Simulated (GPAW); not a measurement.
## Dielectric function and optical constants of GaN

Aim: the dielectric function of GaN, and the optical constants that follow from it. The cell comes from an older database entry, whose edges can differ from later determinations, mostly by under a per cent.

Calculated with GPAW 26.7.0; DFT, PBE, plane-wave PAW (GPAW data sets), scalar-relativistic, RPA, optical limit.

The database entry behind the starting cell differs from later determinations by our own check (about 0.3 % short, ideal inner coordinate), so it need not match the best structure at ambient conditions.

### Step 1. The starting structure

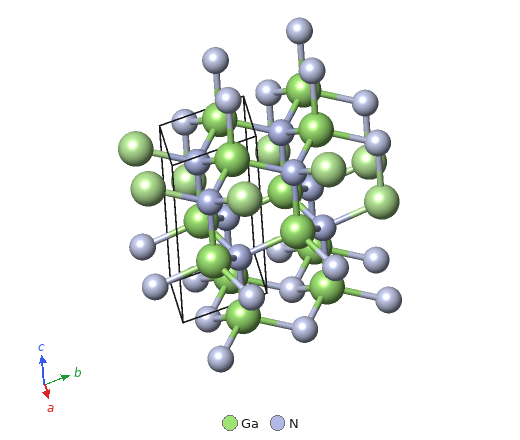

Start, viewed slightly off an axis; gallium green, nitrogen light blue. 2×2×1 cells are drawn. Some periodic images of atoms are drawn too.

Structure file:

```
Ga N
1.0
     3.18000    0.00000    0.00000
    -1.59000    2.75396    0.00000
     0.00000    0.00000    5.16600
Ga N
2 2
Cartesian
  1.5900 0.9180 2.5830
  0.0000 1.8360 0.0000
  1.5900 0.9180 4.5203
  0.0000 1.8360 1.9373
```

### Step 2. Ground state

The self-consistent density comes first; it also tells whether there is a gap, which decides the occupations and the need for a Drude term.

This step: DFT, PBE, plane-wave PAW (GPAW data sets), scalar-relativistic, ground state (GPAW 26.7.0).

The input, gs.py:

```python
from ase import Atoms
from ase.dft.bandgap import bandgap
from gpaw import GPAW, PW, FermiDirac

atoms = Atoms(['Ga', 'Ga', 'N', 'N'],
              cell=[[3.180000000000, 0.000000000000, 0.000000000000],
                    [-1.590000000000, 2.753960784000, 0.000000000000],
                    [0.000000000000, 0.000000000000, 5.166000000000]],
              scaled_positions=[[0.666666666700, 0.333333333300, 0.500000000000],
                                [0.333333333300, 0.666666666700, 0.000000000000],
                                [0.666666666700, 0.333333333300, 0.875000000000],
                                [0.333333333300, 0.666666666700, 0.375000000000]],
              pbc=[True, True, True])
atoms.calc = GPAW(mode=PW(500), xc='PBE', kpts={'size': (9, 9, 5), 'gamma': True},
                  occupations=FermiDirac(0.05), maxiter=150, txt='gs.txt')
print('energy (eV)', atoms.get_potential_energy())
print('Fermi level (eV)', atoms.calc.get_fermi_level())
print('valence electrons', atoms.calc.get_number_of_electrons())
print('gap (eV)', bandgap(atoms.calc, output=None)[0])
print('direct gap (eV)', bandgap(atoms.calc, direct=True, output=None)[0])
atoms.calc.write('gs.gpw')
```

On the command line:

```sh
> OMP_NUM_THREADS=1 python gs.py
```

Numbers of over 12 decimals in the logs are rounded to 6 here.

Log:

```text
__  _  _
 | _ |_)|_||  |
 |__||  | ||/\| - 26.7.0

Versions:
  Python: 3.12.14
  ASE:    3.29.0
  Numpy:  2.5.5
  Scipy:  1.18.1
  Libxc:  7.0.0

Input parameters:
  mode=PW(ecut=500.0),
  kpts=MonkhorstPack(size=(9, 9, 5), gamma=True),
  maxiter=150,
  occupations=Occupations(name='fermi-dirac', width=0.05, fixmagmom=False),
  xc=XC(name='PBE')

Diagonalizing LCAO Hamiltonian
Converting LCAO to pw mode

           N

           Ga
        N

        Ga

Atoms  # Å, Bohr magnetons
|   | symbol |         x |        y |        z |    initial magnetic moments |
| 0 |     Ga |  1.590000 | 0.917987 | 2.583000 | ( 0.0000,  0.0000,  0.0000) |
| 1 |     Ga | -0.000000 | 1.835974 | 0.000000 | ( 0.0000,  0.0000,  0.0000) |
| 2 |      N |  1.590000 | 0.917987 | 4.520250 | ( 0.0000,  0.0000,  0.0000) |
| 3 |      N | -0.000000 | 1.835974 | 1.937250 | ( 0.0000,  0.0000,  0.0000) |

Unit cell  # Å
| periodic |         x |        y |        z |  lengths |     angles |
|      yes |  3.180000 | 0.000000 | 0.000000 | 3.180000 |  90.000000 |
|      yes | -1.590000 | 2.753961 | 0.000000 | 3.180000 |  90.000000 |
|      yes |  0.000000 | 0.000000 | 5.166000 | 5.166000 | 120.000000 |

Number of symmetries: 6
Symmetry operations  # r_c * U_cc + t_c -> r_c
|   | kind |            matrix            |
| 0 |  σ   |  1, 1, 0,  0,-1, 0,  0, 0, 1 |
| 1 |  E   |  1, 0, 0,  0, 1, 0,  0, 0, 1 |
| 2 |  C3  |  0, 1, 0, -1,-1, 0,  0, 0, 1 |
| 3 |  σ   |  0,-1, 0, -1, 0, 0,  0, 0, 1 |
| 4 |  σ   | -1, 0, 0,  1, 1, 0,  0, 0, 1 |
| 5 |  C3  | -1,-1, 0,  1, 0, 0,  0, 0, 1 |

BZ-sampling:
  Number of BZ points: 405
  Number of IBZ points: 50

  Monkhorst-Pack size: [9, 9, 5]
  Monkhorst-Pack shift: [0, 0, 0]

K-points  # in reciprocal-cell coordinates
|     |                                coordinates |     weight |
|   0 | (  0.00000000,   0.00000000,   0.00000000) | 0.00246914 |
|   1 | (  0.00000000,   0.00000000,   0.20000000) | 0.00493827 |
|   2 | (  0.00000000,   0.00000000,   0.40000000) | 0.00493827 |
|   3 | (  0.11111111,   0.00000000,  -0.40000000) | 0.01481481 |
|   4 | (  0.11111111,   0.00000000,  -0.20000000) | 0.01481481 |
|   5 | (  0.11111111,   0.00000000,   0.00000000) | 0.01481481 |
|   6 | (  0.11111111,   0.00000000,   0.20000000) | 0.01481481 |
|   7 | (  0.11111111,   0.00000000,   0.40000000) | 0.01481481 |
|   8 | (  0.22222222,  -0.11111111,   0.00000000) | 0.01481481 |
|   9 | (  0.22222222,  -0.11111111,   0.20000000) | 0.02962963 |
| ... |                                            |            |
|  49 | (  0.44444444,   0.44444444,   0.40000000) | 0.02962963 |

Plane wave coefficients: 1165
Cutoff: 500.0 eV

Spin-components: 1 (collinear spins)
Bands:           14
Projectors:      20
Spin-degeneracy: 2
Datatype:        complex128

Parallelization:
  kpt:    1
  domain: 1
  band:   1

Density:
  Valence electrons: 16.0
  Components: 1
  Grid points: [18 18 27]
  Charge: 0.0  # |e|

Potential:
  Grid points: [18 18 27]

species:
  Ga:
    name:    Gallium
    id:
    Z:       31.0
    valence: 3
    core:    28
    charge:  0.0  # [|e|]
    compensation charges:
      type: gauss
      rc: 0.37  # [Å]
      lmax: 2
    cutoffs:
      filter: 2.06  # [Å]
      core: 4.17  # [Å]
    projectors
    | kind |    occ | energy [eV] | rcut [Å] |
    |   4s |  2.000 |      -8.945 |    1.164 |
    |   4p |  1.000 |      -2.580 |    1.164 |
    |    s |        |      18.266 |    1.164 |
    |    p |        |      24.631 |    1.164 |
    |    d |        |       0.000 |    1.164 |

    Using partial waves for Ga as LCAO basis

  N:
    name:    Nitrogen
    id:
    Z:       7.0
    valence: 5
    core:    2
    charge:  0.0  # [|e|]
    compensation charges:
      type: gauss
      rc: 0.18  # [Å]
      lmax: 2
    cutoffs:
      filter: 1.11  # [Å]
      core: 0.96  # [Å]
    projectors
    | kind |    occ | energy [eV] | rcut [Å] |
    |   2s |  2.000 |     -18.583 |    0.603 |
    |   2p |  3.000 |      -7.089 |    0.529 |
    |    s |        |       8.629 |    0.603 |
    |    p |        |      20.123 |    0.529 |
    |    d |        |       0.000 |    0.577 |

    Using partial waves for N as LCAO basis

Reference energy: -108732.786066  # eV

eigensolver:
  PPCG
  Converge bands: occupied
  niter=2

density mixing:
  MSR1-Mixer
  Pratt-step length: 0.05
  Maximum mixing coefficient: 0.75
  Old densities: 10
  SVD Regularization: 0.005
  Good broyden scale: 1.0
  Trust region scale: 1.0
  Backstep threshold: 4.0
  History deletion threshold: 6.0
  Fourier metric: weight=20.0, sigma=0.015

occupation numbers:
  Fermi-Dirac:
    width: 0.0500  # eV

poisson solver:
  ecut: 4000.0  # eV

xc functional:
  name: PBE with 2 nearest neighbor stencil

convergence criteria:
- Maximum [total energy] change in last 3 cyles: 0.0005 eV / valence electron
- Maximum integral of absolute [dens]ity change: 0.0001 electrons / valence electron
- Maximum integral of absolute [eigenst]ate change: 4e-08 eV^2 / valence electron
maximum number of iterations: 150

SCF iterations
|iter     |      energy | eigst |  dens |
|iter:   1||  -26.266192 | -0.32 |       |
|iter:   2||  -25.392313 | -1.70 | -0.57 |
|iter:   3||  -22.965358 | -0.35 | -0.63 |
|iter:   4||  -22.962830 | -2.38 | -1.29 |
|iter:   5||  -22.962556c| -3.34 | -1.59 |
|iter:   6||  -22.962641c| -5.01 | -2.83 |
|iter:   7||  -22.962668c| -5.79 | -3.18 |
|iter:   8||  -22.962665c| -6.39 | -3.77 |
|iter:   9||  -22.962666c| -8.21c| -4.46c|

Converged in 9 steps
SCF loop duration: 15.801 s (1.756 s/step)
Energy contributions relative to reference atoms: (reference = -108732.786066)

Energy contributions:
  Kinetic:          65.310565
  Coulomb:         -55.452360
  Zero:              0.000479
  External:          0.000000
  Xc:              -32.821349
  Entropy:          -0.000000
  Spinorbit:         0.000000
  ----------------------------
  Free energy:     -22.962666
  Extrapolated:    -22.962666

dipole moment: (-0.000054, -0.000022, -11.563286)  # |e|*Ang

Fermi level: 7.561
Eigenvalues  # (at kpt = [0.000, 0.000, 0.000])
| band index |      eig [eV] | occ [0-2] |
|          0 |        -9.505 |     2.000 |
|          1 |        -7.143 |     2.000 |
|          2 |        -0.523 |     2.000 |
|          3 |         5.537 |     2.000 |
|          4 |         5.537 |     2.000 |
|          5 |         6.545 |     2.000 |
|          6 |         6.632 |     2.000 |
|          7 |         6.632 |     2.000 |
|          8 |         8.575 |     0.000 |
|          9 |        10.945 |     0.000 |
|         10 |        15.982 |     0.000 |
|         11 |        16.578 |     0.000 |
|         12 |        16.578 |     0.000 |
|         13 |        17.518 |     0.000 |

Gap: 1.943 eV
Transition (v -> c):
  (s=0, k=0, n=7, [0.00, 0.00, 0.00]) -> (s=0, k=0, n=8, [0.00, 0.00, 0.00])
No difference between direct/indirect transitions

--- standard output ---
energy (eV) -22.962666
Fermi level (eV) 7.560826
valence electrons 16.0
gap (eV) 1.942998
direct gap (eV) 1.942998
```

Wall time 18 s (1 thread of Arm Neoverse V1, shared host); peak memory 0.15 GiB.

Read-outs, printed or worked out from the files:

| Property | Result |
| --- | --- |
| energy | -22.96 eV |
| Fermi energy | 7.561 eV |
| gap on the k-mesh | 1.943 eV |
| direct gap on the mesh | 1.943 eV |
| electrons | 16 |

There is a gap, 1.94 eV on this mesh (points off the mesh can give less), so no carriers' term is needed.

### Step 3. Bands for the response

At the fixed density, many empty bands are solved on the mesh of the response, since the spectrum sums over them.

This step: DFT, PBE, plane-wave PAW (GPAW data sets), scalar-relativistic, bands at fixed density (GPAW 26.7.0).

The input, nscf.py:

```python
from ase.dft.bandgap import bandgap
from gpaw import GPAW, FermiDirac

calc = GPAW('gs.gpw').fixed_density(kpts={'size': (12, 12, 6), 'gamma': True}, nbands=37, convergence={'bands': 31},
                                    occupations=FermiDirac(0.001), txt='nscf.txt')
print('gap (eV)', bandgap(calc, output=None)[0])
print('direct gap (eV)', bandgap(calc, direct=True, output=None)[0])
print('top band over the Fermi level (eV)', min(calc.get_eigenvalues(kpt=k)[30] for k in range(len(calc.get_ibz_k_points()))) - calc.get_fermi_level())
calc.write('full.gpw', mode='all')
```

On the command line:

```sh
> OMP_NUM_THREADS=1 python nscf.py
```

Log:

```text
Diagonalizing LCAO Hamiltonian
Converting LCAO to pw mode
convergence criteria:
- Maximum integral of absolute [eigenst]ate change: 4e-08 eV^2 / valence electron
maximum number of iterations: 150

SCF iterations
|iter     |      energy | eigst |  dens |
|iter:   1||             | +3.10 |       |
|iter:   2||             | +1.37 |       |
|iter:   3||             | -0.00 |       |
|iter:   4||             | -1.06 |       |
|iter:   5||             | -2.25 |       |
|iter:   6||             | -3.47 |       |
|iter:   7||             | -4.66 |       |
|iter:   8||             | -5.80 |       |
|iter:   9||             | -6.88 |       |
|iter:  10||             | -7.43c|       |
SCF steps: 10
  __  _  _
 | _ |_)|_||  |
 |__||  | ||/\| - 26.7.0

Versions:
  Python: 3.12.14
  ASE:    3.29.0
  Numpy:  2.5.5
  Scipy:  1.18.1
  Libxc:  7.0.0

Input parameters:
  mode=PW(ecut=500.0),
  convergence={'bands': 31},
  gpts=array([18, 18, 27]),
  kpts=MonkhorstPack(size=(12, 12, 6), gamma=True),
  maxiter=150,
  nbands=37,
  occupations=Occupations(name='fermi-dirac', width=0.001, fixmagmom=False),
  parallel={},
  xc=XC(name='PBE')

--- standard output ---
gap (eV) 1.942998
direct gap (eV) 1.942998
top band over the Fermi level (eV) 26.579730
```

Run time: 86 s. Hardware: 1 thread; peak memory 0.24 GiB.

### Step 4. Dielectric function, RPA

Transitions between filled and empty bands, summed over the zone, give the optical response, so mesh, band count and broadening shape it.

The induced potential is part of this response.

This step: DFT, PBE, plane-wave PAW (GPAW data sets), scalar-relativistic, RPA, optical limit (GPAW 26.7.0).

The input, df.py:

```python
from gpaw.response.df import DielectricFunction

df = DielectricFunction('full.gpw', frequencies={'type': 'nonlinear', 'domega0': 0.03, 'omega2': 8},
                        ecut=50,
                        eta=0.15,
                        nbands=31,
                        txt='df.txt')
for direction in ['x', 'z']:
    df.get_dielectric_function(xc='RPA', direction=direction, filename=f'df_{direction}.csv')
```

On the command line:

```sh
> OMP_NUM_THREADS=1 python df.py
```

Log:

```text
Using integrator: PointIntegrator
NonLinearFrequencyDescriptor(from 0.000 to 46.548 eV, 456 points)
Nonperiodic BCs:  [False False False]
Using integrator: PointIntegrator
NonLinearFrequencyDescriptor(from 0.000 to 46.548 eV, 456 points)
Nonperiodic BCs:  [False False False]

Calculating chi0 body with:
    Ground state adapter containing:
    Number of spins: 1
    Number of kpoints: 864
    Number of irreducible kpoints: 100
    Number of completely occupied states: 8
    Number of partially occupied states: 8

    Linear response parametrization:
    q_c: [0.0, 0.0, 0.0]
    Number of frequency points: 456
    Planewave cutoff: 50.0
    Number of bands: 31
    Number of planewaves: 35
    Broadening (eta): 0.15

Integrating chi0 body.

Symmetries of q_c:
    Direct symmetries (Uq -> q): 6
    Indirect symmetries (TUq -> q): 6
In total 12 allowed symmetries.

100 groups of equivalent kpoints. 88.425926% reduction.

Integral kind: spectral function

Calculating chi0 optical extensions with:
    Ground state adapter containing:
    Number of spins: 1
    Number of kpoints: 864
    Number of irreducible kpoints: 100
    Number of completely occupied states: 8
    Number of partially occupied states: 8

    Linear response parametrization:
    Number of frequency points: 456
    Planewave cutoff: 50.0
    Number of bands: 31
    Number of planewaves: 35
    Broadening (eta): 0.15
Integrating chi0 head and wings.

Symmetries of q_c:
    Direct symmetries (Uq -> q): 6
    Indirect symmetries (TUq -> q): 6
In total 12 allowed symmetries.

100 groups of equivalent kpoints. 88.425926% reduction.

Integral kind: spectral function wings
```

Run time: 12 s. Hardware: 1 thread; peak memory 0.23 GiB.

This step gave:

```
electronic dielectric constant ε∞, mean over x, y and z (by symmetry where fewer were run) : 5.621
main peak of Im epsilon, first axis                                                        : 6.450 eV
```

The Im ε has structure finer than the step of the table below, so its rows give means over 0.5 eV, whole bins alone (the curve runs from 0 to 14.0 eV). Peaks (eV: height): E ∥ x 6.44: 7.46, 8.77: 6.00, 11.79: 5.30; E ∥ z 2.70: 2.32, 5.92: 10.9, 6.55: 8.77, 7.55: 8.56, 11.87: 6.46.

Values under the direct gap are tails of Lorentzian lines. Table of Im ε by photon energy; means over each step:

| photon energy (eV) | E ∥ x | E ∥ z |
| --- | --- | --- |
| 0.5 | 0.0251 | 0.0253 |
| 1.0 | 0.0615 | 0.0606 |
| 1.5 | 0.181 | 0.153 |
| 2.0 | 0.626 | 0.645 |
| 2.5 | 1.05 | 1.25 |
| 3.0 | 1.43 | 1.14 |
| 3.5 | 1.59 | 1.78 |
| 4.0 | 1.93 | 2.15 |
| 4.5 | 1.92 | 2.02 |
| 5.0 | 3.07 | 3.25 |
| 5.5 | 4.39 | 3.83 |
| 6.0 | 6.16 | 8.45 |
| 6.5 | 6.95 | 7.73 |
| 7.0 | 6.20 | 6.36 |
| 7.5 | 6.20 | 7.61 |
| 8.0 | 6.49 | 5.07 |
| 8.5 | 5.43 | 4.27 |
| 9.0 | 5.31 | 3.74 |
| 9.5 | 4.25 | 3.73 |
| 10.0 | 4.07 | 3.76 |
| 10.5 | 3.70 | 3.59 |
| 11.0 | 4.14 | 5.88 |
| 11.5 | 5.05 | 6.16 |
| 12.0 | 4.94 | 5.73 |
| 12.5 | 4.05 | 3.75 |
| 13.0 | 3.30 | 2.57 |
| 13.5 | 2.30 | 2.10 |

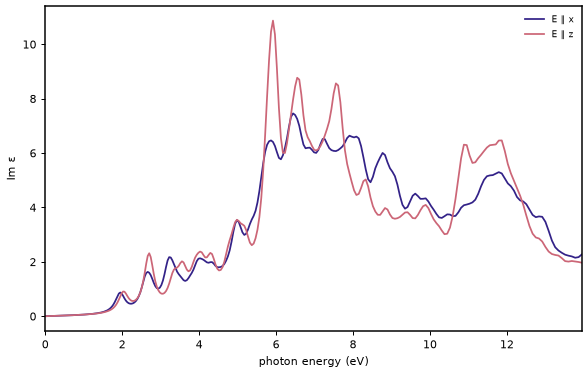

Im ε against photon energy.

The Re ε by photon energy:

| photon energy (eV) | E ∥ x | E ∥ z |
| --- | --- | --- |
| 0 | 5.58 | 5.70 |
| 1 | 5.75 | 5.87 |
| 2 | 5.99 | 6.50 |
| 3 | 6.56 | 6.10 |
| 4 | 6.45 | 6.61 |
| 5 | 7.06 | 7.23 |
| 6 | 5.72 | 3.99 |
| 7 | 3.57 | 2.81 |
| 8 | 1.95 | 0.0212 |
| 9 | 0.299 | 0.937 |
| 10 | 0.343 | 1.08 |
| 11 | 1.08 | 1.26 |
| 12 | -0.844 | -2.05 |
| 13 | -1.96 | -2.08 |

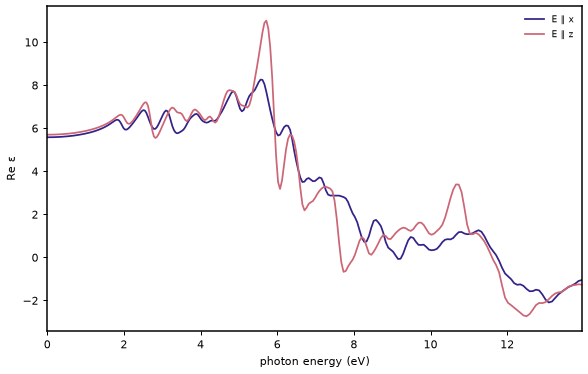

Re ε, plotted against photon energy.

The Im ε, E ∥ x has structure finer than the step of the table below, so its rows give means over 1 eV, whole bins alone (the curve runs from 0 to 14.0 eV). Peaks (eV: height): without local fields 6.4: 7.64, 8.1: 7.53, 8.8: 7.08, 11.4: 6.59; with local fields 6.4: 7.46, 8.8: 6.00, 11.8: 5.30.

Values under the direct gap are tails of Lorentzian lines. Im ε, E ∥ x against photon energy; means over each step:

| photon energy (eV) | without local fields | with local fields |
| --- | --- | --- |
| 1 | 0.0674 | 0.0683 |
| 2 | 0.521 | 0.536 |
| 3 | 1.47 | 1.53 |
| 4 | 1.70 | 1.79 |
| 5 | 2.81 | 2.91 |
| 6 | 6.13 | 6.15 |
| 7 | 6.72 | 6.36 |
| 8 | 6.91 | 6.10 |
| 9 | 6.06 | 5.07 |
| 10 | 5.25 | 4.06 |
| 11 | 5.80 | 4.23 |
| 12 | 4.92 | 4.84 |
| 13 | 2.64 | 3.21 |

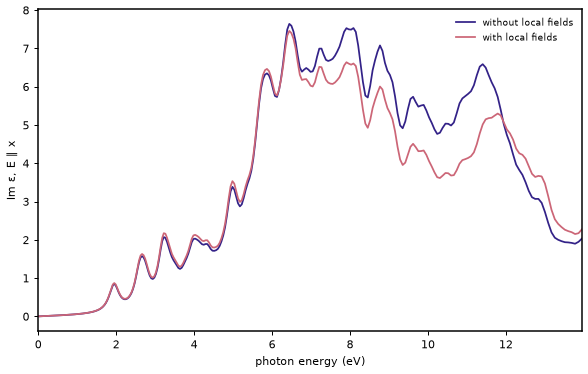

Im ε, E ∥ x against photon energy.

Refractive index n and extinction k against photon energy:

| photon energy (eV) | n, E ∥ x | k, E ∥ x | n, E ∥ z | k, E ∥ z |
| --- | --- | --- | --- | --- |
| 0 | 2.36 | 0 | 2.39 | 0 |
| 2 | 2.45 | 0.163 | 2.55 | 0.170 |
| 4 | 2.57 | 0.412 | 2.61 | 0.451 |
| 6 | 2.66 | 1.15 | 2.68 | 1.79 |
| 8 | 2.10 | 1.57 | 1.55 | 1.54 |
| 10 | 1.50 | 1.38 | 1.59 | 1.21 |
| 12 | 1.44 | 1.71 | 1.42 | 2.02 |

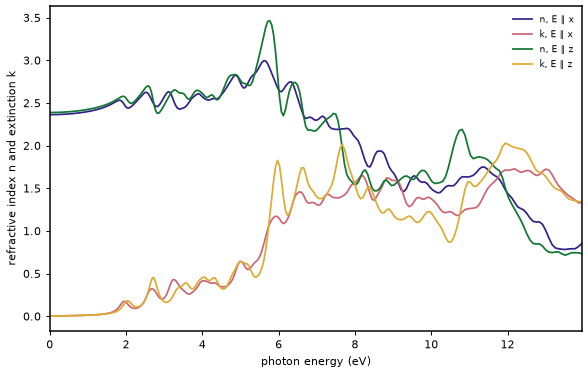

Refractive index n and extinction k, plotted against photon energy.

The reflectivity at normal incidence has structure finer than the step of the table below, so its rows give means over 1 eV, whole bins alone (the curve runs from 0 to 14.0 eV). Peaks (eV: height): E ∥ x 6.4: 30.7, 8.2: 31.6, 8.9: 31.2, 13.2: 45.3; E ∥ z 2.6: 21.6, 5.9: 37.6, 6.6: 34.5, 7.7: 38.8, 12.6: 49.0.

Reflectivity at normal incidence against photon energy; means over each step:

| photon energy (eV) | E ∥ x (%) | E ∥ z (%) |
| --- | --- | --- |
| 1 | 17.0 | 17.4 |
| 2 | 18.5 | 19.1 |
| 3 | 19.4 | 19.8 |
| 4 | 19.8 | 20.6 |
| 5 | 23.4 | 23.6 |
| 6 | 28.6 | 31.9 |
| 7 | 28.1 | 30.4 |
| 8 | 29.2 | 31.7 |
| 9 | 28.6 | 22.1 |
| 10 | 24.9 | 19.8 |
| 11 | 23.8 | 27.3 |
| 12 | 34.3 | 41.3 |
| 13 | 41.3 | 45.7 |

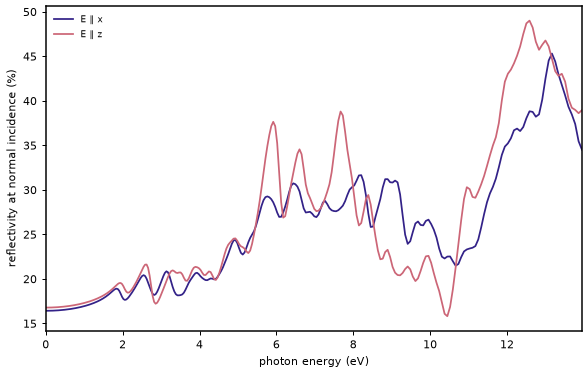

Reflectivity at normal incidence, plotted against photon energy.

From ε follow the optical constants at some laser and lamp lines:

| wavelength (nm) | n x | k x | R (%) x | 1/α x | n z | k z | R (%) z | 1/α z |
| --- | --- | --- | --- | --- | --- | --- | --- | --- |
| 1550 | 2.38 | 0.009 | 16.7 | 14 µm | 2.41 | 0.009 | 17.1 | 14 µm |
| 1064 | 2.41 | 0.016 | 17.2 | 5.2 µm | 2.44 | 0.016 | 17.5 | 5.4 µm |
| 633 | 2.48 | 0.174 | 18.2 | 290 nm | 2.57 | 0.148 | 19.5 | 340 nm |
| 450 | 2.47 | 0.295 | 18.5 | 121 nm | 2.44 | 0.422 | 18.8 | 85 nm |
| 308 | 2.56 | 0.416 | 20.3 | 59 nm | 2.60 | 0.457 | 21.0 | 54 nm |
| 248 | 2.73 | 0.641 | 23.8 | 31 nm | 2.76 | 0.638 | 24.1 | 31 nm |
| 193 | 2.66 | 1.395 | 30.7 | 11 nm | 2.74 | 1.424 | 31.6 | 11 nm |

Below the direct gap, k and the depth come from the tails of the Lorentzian lines, not from transitions.

Rows near the edge hang on the gap, which this functional as a rule makes too small, and phonon-assisted absorption is left out.

At 1064 nm the birefringence n(z) − n(x) is +0.025: the crystal is uniaxial positive at this level.

### Step 5. Outcome

```yaml
electronic_dielectric_constant_eps_infinity_mean_over_x_y_and_z_by_symmetry_where_fewer_were_run_rpa: 5.62
main_peak_of_im_epsilon_first_axis: 6.45 eV
```

At this level (PBE, RPA) GaN has a mean ε∞ = 5.62 and n = 2.38 at 1550 nm (E ∥ x), and Im ε peaks at 6.5 eV (E ∥ x). On the mesh the gap is 1.94 eV and the least direct gap 1.94 eV. Local fields change the static value along x from 5.78 to 5.58 (-3 %). Distinct maxima of Im ε, read by a parabola through the highest points, lie at 5.86 eV (6.5), 6.45 eV (7.5), 7.24 eV (6.5) and 7.92 eV (6.6) for E ∥ x. The static values by axis are 5.58 (x), 5.70 (z). At 1064 nm the birefringence n(z) − n(x) is +0.025: the crystal is uniaxial positive at this level. Excitons and phonon-assisted transitions are missing; PBE gaps are as a rule too small, which pulls the onset down and ε∞ up. The sum runs over mesh points, so small or evenly spaced maxima can still be ripples of the mesh.

[Machine, clock and banner lines and Python warnings are left out of the logs.]

[Logs are printed without paths, hosts, clocks, repeated set-up lines and the standing remarks that a program may print on its own settings, such as how far it seeks lower states.]

[Hosts, paths, dates, database ids (printed as entryN), source tags and the programs' standing remarks are cut or masked in the printed files.]
